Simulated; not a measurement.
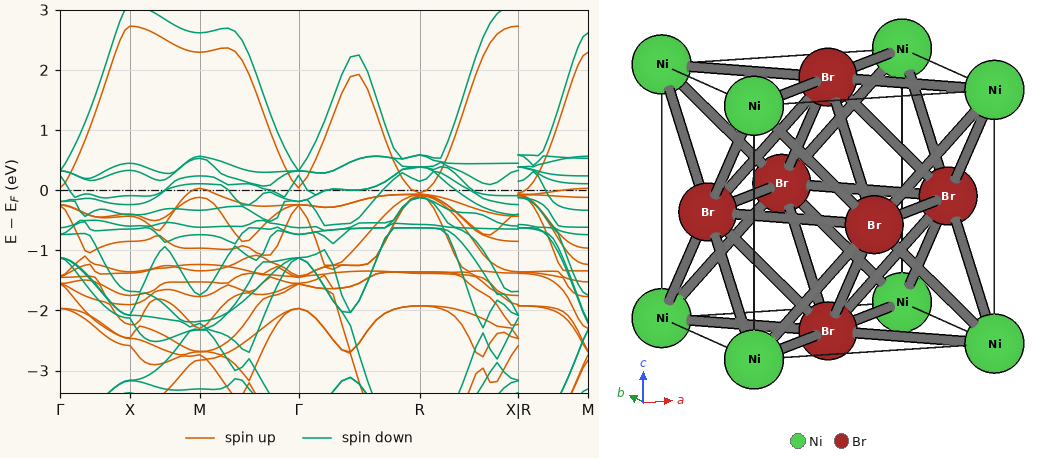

Band structure, beside the structure. Energies are counted from the Fermi level.

The material is NiBr3, space group Pm-3m, 4 atoms in the cell.

Level of theory: DFT PBE, scalar-relativistic, plane waves, PAW, spin-polarised, 10×10×10 k mesh, 420 eV cutoff.

> Metal, semiconductor or insulator?

A metal: bands cross the Fermi level along this path.

> On which lines of the path do bands cross the Fermi level?

Bands cross the Fermi level on every line of the path.

The structure is an invented one, so it need not be a known or stable phase.

Timing: the PBE single point behind this took 6.3 min of wall time on one thread of Intel Xeon 6975P-C (Granite Rapids). Shared host; development build.
